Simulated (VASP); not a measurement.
# Band structure of CdSe, by element

Cadmoselite (CdSe) in the hexagonal space group P6₃mc, with a = 4.250 Å and c = 6.942 Å. Computed with LDA and spin–orbit coupling in VASP (5 × 5 × 3 k-points). The size of the dots shows how much of each state lies on each element, as shares of the weight projected on atoms.

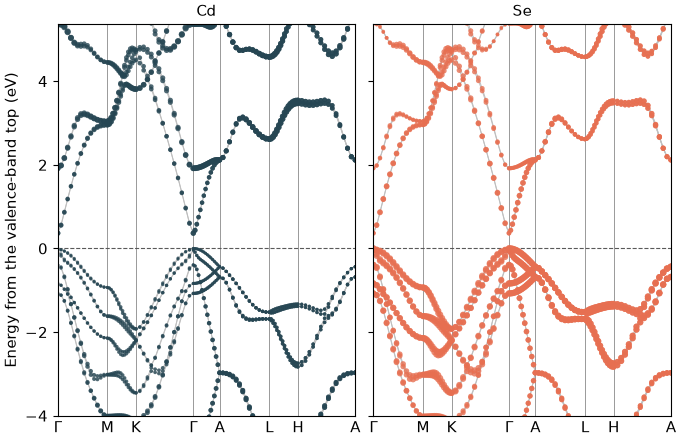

At the valence-band top, at Γ, 81 % of the weight lies on Se and 19 % on Cd. At the conduction-band bottom, at Γ, 56 % of the weight lies on Cd and 44 % on Se. Both band edges lie at Γ on this path. The gap is 0.37 eV and direct on this path, to within 0.01 eV. Gaps from LDA tend to fall short of measured ones, often by a third or more.

Cost of the run (VASP, SCF and bands, LDA, spin-orbit, CdSe, 4 atoms, k-mesh 5×5×3, cutoff 400 eV): 80 s of wall time on 4 MPI ranks of Intel Xeon 6975P-C (Granite Rapids), shared host.
